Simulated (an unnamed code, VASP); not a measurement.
# CuBiSeO in two plane-wave programs, part 3 of 3

Wanted: the spread between two codes on one cell, functional and k mesh.

VASP 6.6.1 and the unnamed code.

So far. Step 3 (VASP: band structure, PBE): The run ends at a pressure of 3.59 GPa, with forces up to 0.45 eV/Å. Step 7 (VASP: band structure, LDA, DFT+U): The run ends at a pressure of -4.40 GPa, with forces up to 0.26 eV/Å.

**9. VASP: band structure, LDA, spin-orbit coupling (continued)**

Level of this step: LDA, spin-orbit coupling, no spin polarisation; plane waves and PAW (Bi_d, Se, Cu, O) (VASP).

Numbers of over 12 decimals in the logs are rounded to 6 here.

From OUTCAR (step 9):

```text
  Total       -3.4541743     -3.4541743     -2.8160344      0.0000000      0.0000000      0.0000000
  in kB      -40.3625854    -40.3625854    -32.9058181      0.0000000      0.0000000      0.0000000
  external PRESSURE =     -37.8769963 kB  Pullay stress =       0.0000000 kB

 POSITION                                       TOTAL-FORCE (eV/Angst)
 -----------------------------------------------------------------------------------
      1.96105      0.00000      1.24627         0.000000     -0.000000     -0.037864
      0.00000      1.96105      7.66703         0.000000      0.000000      0.037864
      0.00000      1.96105      2.91622         0.000000     -0.000000      0.296019
      1.96105      0.00000      5.99708         0.000000      0.000000     -0.296019
      1.96105      1.96105      4.45665         0.000000     -0.000000     -0.000000
      0.00000      0.00000      4.45665        -0.000000     -0.000000     -0.000000
      0.00000      0.00000      0.00000         0.000000      0.000000     -0.000000
      1.96105      1.96105      0.00000         0.000000     -0.000000     -0.000000
 -----------------------------------------------------------------------------------
    total drift:                                0.000000      0.000000      0.000000

  FREE ENERGIE OF THE ION-ELECTRON SYSTEM (eV)
  ---------------------------------------------------
  free  energy   TOTEN  =       -44.9111918497 eV

  energy  without entropy=      -44.9105574187  energy(sigma->0) =      -44.91087463

 magnetization (x)
# of ion       s       p       d       tot
------------------------------------------
    1       -0.000   0.000   0.000  -0.000
    2        0.000   0.000   0.000   0.000
    3        0.000   0.000  -0.000  -0.000
    4        0.000   0.000  -0.000  -0.000
    5        0.000   0.000   0.000   0.000
    6        0.000   0.000   0.000   0.000
    7        0.000   0.000   0.000   0.000
    8        0.000   0.000   0.000   0.000
--------------------------------------------------
tot          0.000   0.000  -0.000  -0.000

 magnetization (y)
# of ion       s       p       d       tot
------------------------------------------
    1        0.000  -0.000  -0.000  -0.000
    2        0.000  -0.000  -0.000  -0.000
    3        0.000   0.000   0.000   0.000
    4        0.000   0.000   0.000   0.000
    5        0.000   0.000   0.000   0.000
    6        0.000   0.000   0.000   0.000
    7       -0.000   0.000   0.000  -0.000
    8       -0.000   0.000   0.000  -0.000
--------------------------------------------------
tot          0.000  -0.000   0.000   0.000

 magnetization (z)
# of ion       s       p       d       tot
------------------------------------------
    1        0.000  -0.000  -0.000  -0.000
    2        0.000  -0.000  -0.000  -0.000
    3        0.000   0.000   0.000   0.000
    4        0.000   0.000   0.000   0.000
    5       -0.000   0.000   0.000   0.000
    6       -0.000  -0.000   0.000   0.000
    7        0.000   0.000   0.000   0.000
    8        0.000   0.000   0.000   0.000
--------------------------------------------------
tot         -0.000   0.000   0.000   0.000

[... 1 part as in an earlier step ...]

[... 2 further parts left out ...]
[key lines of the parts left out:]
E-fermi :   6.9671
```

The run ends at a pressure of -3.79 GPa, with forces up to 0.30 eV/Å.

**10. The unnamed code: band structure, LDA, spin-orbit coupling**

The same cell, functional (in two slightly different forms), mesh and smearing now go to the unnamed code, which takes its cutoff from its data sets.

input.yaml reads:

```yaml
crystal:
  lattice:
    - [3.9221, 0.0, 0.0]
    - [0.0, 3.9221, 0.0]
    - [0.0, 0.0, 8.9133]
  atoms:
    - { symbol: Bi, position: [0.5, 0.0, 0.139821] }
    - { symbol: Bi, position: [0.0, 0.5, 0.860179] }
    - { symbol: Se, position: [0.0, 0.5, 0.327176] }
    - { symbol: Se, position: [0.5, 0.0, 0.672824] }
    - { symbol: Cu, position: [0.5, 0.5, 0.5] }
    - { symbol: Cu, position: [0.0, 0.0, 0.5] }
    - { symbol: O, position: [0.0, 0.0, 0.0] }
    - { symbol: O, position: [0.5, 0.5, 0.0] }
hamiltonian:
  xc: lda
  pseudopotentials: { kind: paw_fr }
magnetization:
  noncollinear: true
  spin_orbit: true
kpoints:
  mp_grid: { grid: [6, 6, 2] }
  band_path:
    path:
      - [0.0, 0.0, 0.0]
      - [0.0, 0.14286, 0.0]
      - [0.0, 0.28571, 0.0]
      - [0.0, 0.5, 0.0]
      - [0.07143, 0.5, 0.0]
      - [0.28571, 0.5, 0.0]
      - [0.42857, 0.5, 0.0]
      - [0.42857, 0.42857, 0.0]
      - [0.28571, 0.28571, 0.0]
      - [0.07143, 0.07143, 0.0]
      - [0.0, 0.0, 0.0]
      - [0.0, 0.0, 0.14286]
      - [0.0, 0.0, 0.35714]
      - [0.0, 0.0, 0.5]
      - [0.0, 0.14286, 0.5]
      - [0.0, 0.28571, 0.5]
      - [0.0, 0.5, 0.5]
      - [0.07143, 0.5, 0.5]
      - [0.28571, 0.5, 0.5]
      - [0.42857, 0.5, 0.5]
      - [0.5, 0.5, 0.5]
      - [0.28571, 0.28571, 0.5]
      - [0.14286, 0.14286, 0.5]
      - [0.0, 0.5, 0.0]
      - [0.0, 0.5, 0.14286]
      - [0.0, 0.5, 0.35714]
      - [0.0, 0.5, 0.5]
      - [0.5, 0.5, 0.14286]
      - [0.5, 0.5, 0.28571]
      - [0.5, 0.5, 0.5]
    npoints: 1
scf:
  occupations: { method: gaussian, width: 0.03 }
  n_extra_bands: 20
output:
  forces: true
  stress: true
  eigenvalues: true
```

Run with:

```bash
$ dft run input.yaml --threads 4 --pin off --max-ram 9216MiB --backend cpu --events-out ev --progress --plain --runs-dir out
```

What it wrote:

```text
[...]
non-collinear run that drives no moment, with spin-orbit: no starting moment large enough to seed its density (crystal.atoms[].spin), no starting occupations that ask for one, no magnetisation constraint and no magnetic field, so the semilocal B_xc is pinned to zero
Crystal: 8 atoms, lattice volume = 137.112 Å³
Basis set: ecut = 420 eV, 2701 PW (Γ)
[...]
k-point 1: bands = [... 108 lower, 11.8550, 11.8550, 11.9659, 11.9659, 12.1076, 12.1076, 12.4371, 12.4371, ... 16 higher]
  k-point 2: bands = [... 108 lower, 11.5680, 11.5680, 11.8101, 11.8101, 12.9491, 12.9491, 13.0798, 13.0798, ... 16 higher]
  k-point 19: bands = [... 108 lower, 10.9618, 10.9618, 10.9618, 10.9618, 13.3586, 13.3586, 13.3586, 13.3586, ... 16 higher]
[key lines of the parts left out:]
SCF converged after 12 iterations
Magnetization: |M| = 0.0000 μB,  M = (+0.0000, +0.0000, +0.0000) μB
Free energy (F): -49240.555829 eV
Fermi energy:    12.092346 eV
P = ⅓ Tr σ = -3.8010 GPa (-38.010 kbar)
```

Wall time 88 s (4 threads of Arm Neoverse V1, shared host); peak memory 1.6 GiB; 5.8 min of CPU time.

**11. Comparison**

What differs besides the data sets and the points named for the pairs above, as far as they apply: spin-orbit coupling enters by fully relativistic files in the unnamed code and inside the spheres in VASP; the data sets hold 112 valence electrons in the unnamed code (fully relativistic PAW (standard-fr) files) and 76 in VASP. Total energies have different zeros and are not compared.

The two programs side by side:

```
      quantity  unnamed  VASP  difference
pressure (GPa)   -3.80  -3.79       -0.01
```

Forces (eV/Å; atoms numbered as in POSCAR):

```
atom       unnamed x, y, z          VASP x, y, z
 Bi1  0.000, 0.000, -0.099  0.000, 0.000, -0.038
 Bi2   0.000, 0.000, 0.099   0.000, 0.000, 0.038
 Se3   0.000, 0.000, 0.359   0.000, 0.000, 0.296
 Se4  0.000, 0.000, -0.359  0.000, 0.000, -0.296
 Cu5   0.000, 0.000, 0.000   0.000, 0.000, 0.000
 Cu6   0.000, 0.000, 0.000   0.000, 0.000, 0.000
  O7   0.000, 0.000, 0.000   0.000, 0.000, 0.000
  O8   0.000, 0.000, 0.000   0.000, 0.000, 0.000
```

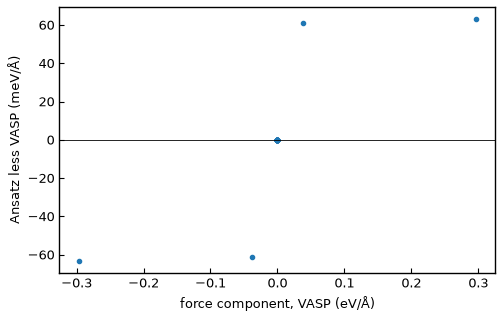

Difference of the force components against their size.

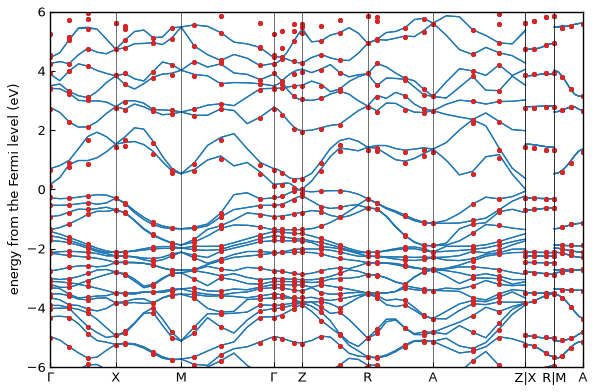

Bands from VASP (lines) and levels from the unnamed code (dots). Dots without a line are higher empty bands that the VASP plot leaves out.

The forces differ by 25 meV/Å r.m.s., which is 29.5 % of the r.m.s. force of 0.09 eV/Å (both taken over all components). Levels from 3 eV below to 2 eV above the Fermi level differ by 33 meV r.m.s. and 147 meV at most; each VASP level is matched to the nearest of the unnamed code, which flatters the figure a little. The unnamed code's pressure holds a Pulay correction of 0.29 GPa; VASP's holds none.

**12. What moves the difference**

The difference is large enough to ask for its cause, so further runs change the set-up of one program at a time, as the table lists.

```
                                                           run  r.m.s. force difference (meV/Å)
                                                      as above                               25
cores kept as stored, as VASP does, whose cores stay as stored                               24
```

The further unnamed-code run took 92 s on 4 threads of Arm Neoverse V1, shared host.

**13. Outcome**

| Property | Result |
| --- | --- |
| r.m.s. force difference (band structure, PBE) | 14 meV/Å |
| difference in gap over the path points (band structure, LDA, DFT+U) | 0.026 eV |
| r.m.s. force difference (band structure, LDA, spin-orbit coupling) | 25 meV/Å |

In words: The r.m.s. force difference is 25 meV/Å (band structure, LDA, spin-orbit coupling), beyond the 12 meV/Å picked in this series as the mark of a large difference. For band structure, PBE: no further run halves the r.m.s. force difference; only the unnamed code's side was varied. For band structure, LDA, spin-orbit coupling: no further run halves the r.m.s. force difference; only the unnamed code's side was varied. 5 further runs on this material are not shown. How closely two codes agree says nothing of how well the functional describes the real material.

[Lines on the potential files, build, host, timing and source positions are cut from VASP's logs without a mark.]

[Logs are printed without paths, hosts, clocks, repeated set-up lines and the standing remarks that a program may print on its own settings, such as how far it seeks lower states.]

[Hosts, paths, dates, database ids (printed as entryN), source tags and the programs' standing remarks are cut or masked in the printed files.]
